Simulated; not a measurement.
## Single-point calculation of Cs$_{2}$NaYBr$_{6}$

- system: Cs$_{2}$NaYBr$_{6}$ (Fm-3m, 10 atoms in the cell)
- method: DFT, PBE, plane waves, PAW, no spin polarisation

The structure derives from an entry of the Crystallography Open Database. The geometry comes from this level: r2SCAN (a point of a series of volumes). It belongs to a series of runs on one base structure; here: volume +12%. Figures and captions count atoms from 1; the log counts them from 0 in places.

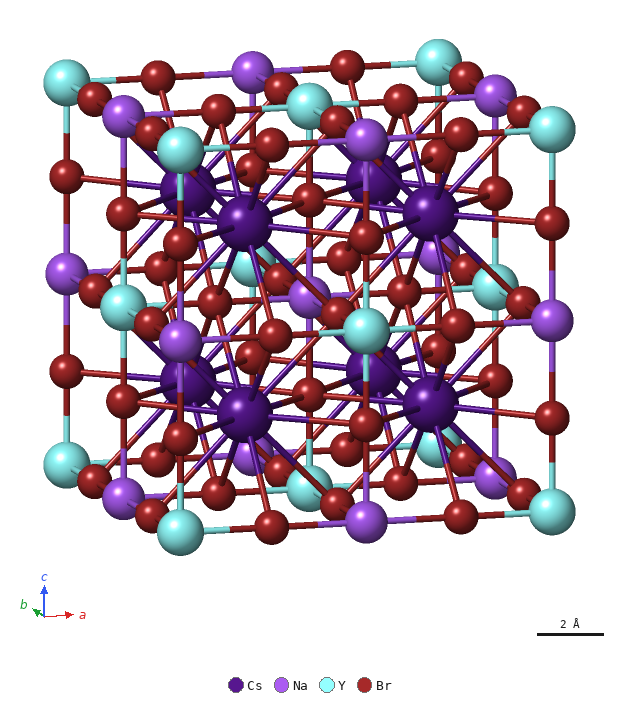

*The input geometry (ball-and-stick view of the cell 4 times as large as that of the calculation, set on its symmetry axes, seen slightly off an axis). An atom can appear more than once, as a periodic image.*

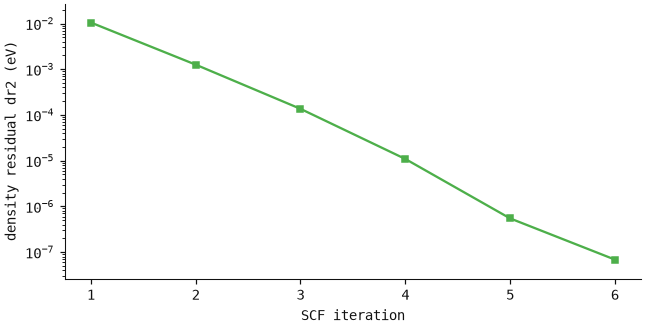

*Convergence of the self-consistent field: density residual dr2 against the SCF iteration.*

The residual falls at every step.

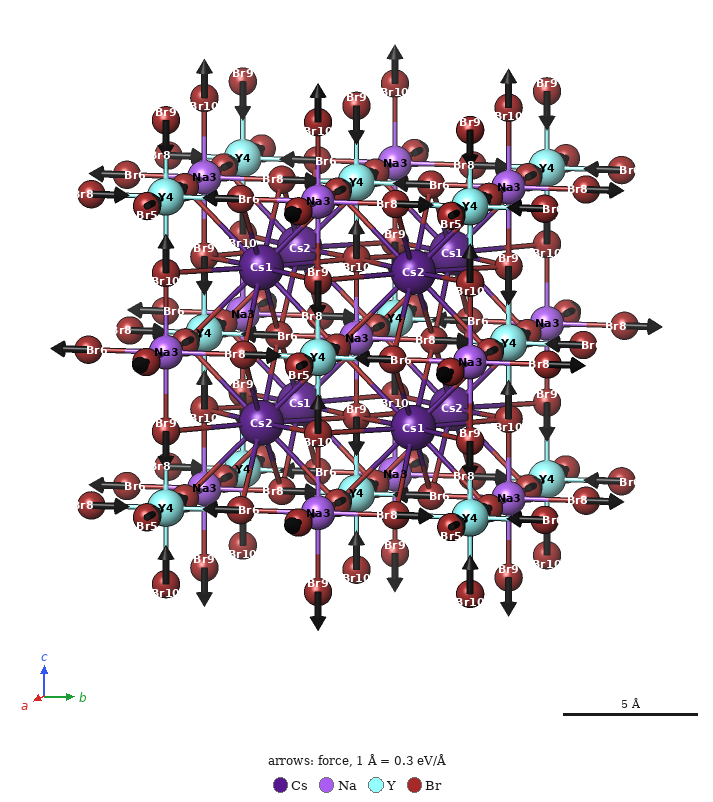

*Forces on the atoms as black arrows (ball-and-stick view of the cell 4 times as large as that of the calculation, set on its symmetry axes, seen slightly off an axis; bonded neighbours outside the cell are drawn too; atoms are numbered from 1 in the order of the input).*

The largest act on all 6 Br atoms (0.45 eV/Å). The geometry is not a stationary point of this energy.

The input that produced these results follows, with the program's output.

**Input**
```yaml
crystal:
  lattice:
    - [0.0, 5.8879929652, 5.8879929652]
    - [5.8879929652, 0.0, 5.8879929652]
    - [5.8879929652, 5.8879929652, 0.0]
  atoms:
    - { symbol: Cs, position: [0.25, 0.25, 0.25] }
    - { symbol: Cs, position: [0.75, 0.75, 0.75] }
    - { symbol: Na, position: [0.5, 0.5, 0.5] }
    - { symbol: "Y", position: [0.0, 0.0, 0.0] }
    - { symbol: Br, position: [0.7547619642, 0.2452380358, 0.2452380358] }
    - { symbol: Br, position: [0.2452380358, 0.7547619642, 0.2452380358] }
    - { symbol: Br, position: [0.2452380358, 0.7547619642, 0.7547619642] }
    - { symbol: Br, position: [0.7547619642, 0.2452380358, 0.7547619642] }
    - { symbol: Br, position: [0.2452380358, 0.2452380358, 0.7547619642] }
    - { symbol: Br, position: [0.7547619642, 0.7547619642, 0.2452380358] }
kpoints:
  mp_grid: { grid: [2, 2, 2] }
hamiltonian:
  xc: pbe
scf:
  occupations: { method: fermi_dirac, width: 0.02 }
  n_extra_bands: 6
output:
  forces: true
  stress: true
  eigenvalues: true
basis:
  ecutwfc: 260
```

Run as:
```bash
dft run input.yaml --threads 2 --pin off --max-ram 3686MiB --backend cpu --events-out ev --progress --plain --runs-dir out
```

**Log**
```
Warning: basis.ecutwfc = 260 eV is below the records' recommended 420 eV, and the density's cutoff is lower with it unless basis.ecutrho_ratio is high enough to keep the records' density cutoff: compare with a run at a higher cutoff
scf.n_extra_bands = 6 over 40 filled bands (N_el = 80.0): the run solves 46 bands
Engine: dft, aarch64-unknown-linux-gnu
Pseudopotentials: kind: paw
Pseudopotential: Cs, paw, valence charge 9, recommended cutoff 420 eV (normal), Cs.paw
Pseudopotential: Na, paw, valence charge 9, recommended cutoff 420 eV (normal), Na.paw
Pseudopotential: Y, paw, valence charge 11, recommended cutoff 420 eV (normal), Y.paw
Pseudopotential: Br, paw, valence charge 7, recommended cutoff 420 eV (normal), Br.paw
Functional definition: PBE
  parameter kappa = 0.804
  parameter beta = 0.06672455060314922
  exchange = pbe_x(kappa = kappa, mu = beta*pi^2/3)
  correlation = pbe_c(beta = beta)
Crystal: 10 atoms, lattice volume = 408.255 Å³
Basis set: ecut = 260 eV, 3839 PW (Γ), exchange–correlation on 90×90×90 points (8 copies of the dense FFT grid, shifted against one another)
Bands: 46, of which v1, the nominal top of the filled ones, is band 40 counted from 1 (39 counted from 0)
Symmetry: 48 space group operations
Space group: Fm-3m (ITA 225), of the structure as read, at distance tolerance 7.4e-5 Å
k-points: 3 of 8
Non-local potential: Cs, projectors of the file, l = 0: 3, l = 1: 2, l = 2: 2, l = 3: 2
Non-local potential: Na, projectors of the file, l = 0: 3, l = 1: 2, l = 2: 1
Non-local potential: Y, projectors of the file, l = 0: 3, l = 1: 2, l = 2: 2, l = 3: 1
Non-local potential: Br, projectors of the file, l = 0: 2, l = 1: 2, l = 2: 2
PAW form: soft (Blöchl's): semilocal exchange-correlation on the pseudo side does not see the compensation charge
PAW one-centre angular grid: Cs, 194 points (default); XC on 64 Gauss nodes
PAW one-centre angular grid: Na, 110 points (default); XC on 64 Gauss nodes
PAW one-centre angular grid: Y, 590 points (default); XC on 64 Gauss nodes
PAW one-centre angular grid: Br, 110 points (default); XC on 64 Gauss nodes
Initial density: superposition of atomic densities (neutral atoms: chi_scale 0, normalization atom), corrected by the library's trained network
Initial wavefunctions: pseudopotential atomic-orbital guess
Functional: x = pbe(κ = 0.804, μ = 0.2195149727645171), c = pbe(β = 0.06672455060314922)
SCF iter   1: F=—  HF=-33392.981186 eV  |F-HF|=—  |Δ(HF+E_count)|=         —  Δρ=3.18e-3  dr2=1.05e-2  ethr=1.77e-3  ⟨swp⟩=13.0  Hψ=677  notcnv=0
preconditioner: auto → Resta (q_TF=auto, 2.079 Å⁻¹)  ε∞=3.3  [insulator: Δε(μ)=4.074 eV  Ē_g=9.335 eV  σ=0.020 eV  W_gap=1.00  n_scr=58 (ndim 8)  ℏωp=14.2 eV  f_vac=0.045  D(μ)=0.00/eV (n_scr^D=0)  ε∞_Penn≈3.3]
SCF iter   2: F=—  HF=-33392.982004 eV  |F-HF|=—  |Δ(HF+E_count)|=   8.18e-4  Δρ=1.25e-3  dr2=1.26e-3  ethr=1.31e-5  ⟨swp⟩=2.7  Hψ=299  notcnv=0  defer=4
SCF iter   3: F=—  HF=-33392.983617 eV  |F-HF|=—  |Δ(HF+E_count)|=   1.61e-3  Δρ=3.58e-4  dr2=1.36e-4  ethr=1.57e-6  ⟨swp⟩=2.7  Hψ=252  notcnv=0  defer=4
SCF iter   4: F=—  HF=-33392.983838 eV  |F-HF|=—  |Δ(HF+E_count)|=   2.21e-4  Δρ=5.75e-5  dr2=1.09e-5  ethr=1.70e-7  ⟨swp⟩=2.0  Hψ=230  notcnv=0  defer=4
SCF iter   5: F=—  HF=-33392.984280 eV  |F-HF|=—  |Δ(HF+E_count)|=   4.43e-4  Δρ=1.08e-5  dr2=5.46e-7  ethr=1.36e-8  ⟨swp⟩=2.0  Hψ=252  notcnv=0  defer=4
SCF iter   6: F=-33392.984281 eV  HF=-33392.984281 eV  |F-HF|=5.51e-8  |Δ(HF+E_count)|=   3.35e-7  Δρ=3.23e-6  dr2=6.85e-8  ethr=1.25e-10  ⟨swp⟩=9.7  Hψ=585  notcnv=0
SCF 1 converged in 6 iterations: F = -33392.984281 eV  dr2 = 6.85e-8
  greatest PAW one-centre occupation: 1.013 electrons in one spin orbital (limit 2), on the Na atom at site 2 (counted from 0), in its partial waves of l = 1
SCF converged after 6 iterations
Free energy (F): -33392.984281 eV
Harris-Foulkes:  -33392.984281 eV  (|F-HF|=5.51e-8)
Internal energy: -33392.984281 eV  (E = F + TS)
E sigma→0 (E₀):  -33392.984281 eV
Fermi energy:    3.399364 eV
--- Per-component energies (eV) ---
  E_band       = -683.843817
  E_kinetic    = 1504.387407
  E_local      = -4519.964198  (includes V_loc(G=0)·N_el)
  E_nonlocal   = 644.745287
  E_hartree    = 1507.877514
  E_xc         = -2147.833038
  E_vxc        = -1123.219438  (∫ρ·V_xc dr)
  E_paw        = -26702.187718  (= ΣΔE_a)
  E_vpaw       = -205.546861  (= ΣTr[D̂ρ^β])
  E_aug_tail   = -0.002018  (compensation charges beyond the density's cutoff)
  E_ewald      = -3680.007517
  E_smearing   = -0.000000  (= −TS)
  E_closure    = -0.000000  (closes the sum)
  Σ components = -33392.984281   (vs F -33392.984281, Δ=0.00e0)
--- Forces (eV/Å), atoms counted from 1 ---
  atom   1  Cs    -0.00000000     0.00000000     0.00000000
  atom   2  Cs     0.00000000     0.00000000    -0.00000000
  atom   3  Na    -0.00000000     0.00000000     0.00000000
  atom   4  Y     -0.00000000    -0.00000000    -0.00000000
  atom   5  Br    -0.44778258    -0.00000000     0.00000000
  atom   6  Br     0.00000000    -0.44778258    -0.00000000
  atom   7  Br     0.44778258     0.00000000     0.00000000
  atom   8  Br    -0.00000000     0.44778258     0.00000000
  atom   9  Br    -0.00000000     0.00000000    -0.44778258
  atom  10  Br    -0.00000000     0.00000000     0.44778258
  max |Σ_I F_I| component: 1.11e-16 eV/Å
--- Stress (GPa, compression-positive) ---
       -1.444623       0.000000       0.000000
        0.000000      -1.444623       0.000000
       -0.000000      -0.000000      -1.444623
  P = ⅓ Tr σ = -1.4446 GPa (-14.446 kbar)
--- Band table (eV) ---
  k-point 0: bands = ["-48.9706", "-40.4918", "-20.8608", "-20.8608", "-20.8608", "-20.4115", "-20.4115", "-20.4115", "-18.4616", "-18.4590", "-11.4612", "-11.1843", "-11.1843", "-11.1843", "-11.1769", "-11.1769", "-5.2843", "-5.2843", "-5.2843", "-5.2493", "-5.2493", "-5.2493", "-1.2757", "-0.1929", "-0.1929", "-0.1929", "0.0086", "0.0086", "0.0086", "0.0203", "0.0203", "0.8916", "0.8916", "0.8916", "1.1191", "1.1191", "1.1191", "1.3702", "1.3702", "1.3702", "5.4229", "5.4229", "5.4229", "5.5777", "7.1238", "7.1238"]
  k-point 1: bands = ["-48.9706", "-40.4918", "-20.8637", "-20.8604", "-20.8604", "-20.4118", "-20.4115", "-20.4115", "-18.4602", "-18.4602", "-11.3689", "-11.2708", "-11.2165", "-11.2165", "-11.1568", "-11.1568", "-5.2586", "-5.2586", "-5.2573", "-5.2573", "-5.2357", "-5.2348", "-0.8777", "-0.5188", "-0.2566", "-0.2566", "0.0821", "0.1926", "0.1926", "0.2270", "0.2270", "0.3858", "0.5835", "0.5835", "1.0700", "1.0911", "1.0911", "1.0917", "1.0917", "1.1675", "5.5000", "5.5900", "5.5900", "7.0003", "7.0003", "7.0588"]
  k-point 2: bands = ["-48.9710", "-40.4918", "-20.8648", "-20.8648", "-20.8645", "-20.4120", "-20.4120", "-20.4120", "-18.4606", "-18.4598", "-11.3652", "-11.2703", "-11.1975", "-11.1975", "-11.1936", "-11.1888", "-5.2606", "-5.2606", "-5.2402", "-5.2394", "-5.2394", "-5.2302", "-0.8952", "-0.4614", "-0.1727", "-0.0706", "-0.0706", "0.0150", "0.1668", "0.3738", "0.3738", "0.4155", "0.6965", "0.6965", "0.7657", "0.8148", "0.8148", "0.9934", "0.9934", "1.3584", "5.4616", "5.7515", "5.7515", "6.0949", "7.3141", "7.4560"]
```

**Summary**

```tsv
quantity	value
outcome	converged
space group (tolerance 0.01 Å)	Fm-3m (225)
electrons treated	80
free energy	−33392.9843 eV
Fermi energy	3.399 eV
gap on the k-point mesh	4.05 eV
pressure	−1.44 GPa
largest force (length of the vector)	0.448 eV/Å
hardware	2 threads of Arm Neoverse V1, 24 GiB of memory available, shared host
wall time	1.3 s (CPU time 2.3 s)
peak memory	0.47 GiB
```

The program warns: the cutoff is below the recommended one.
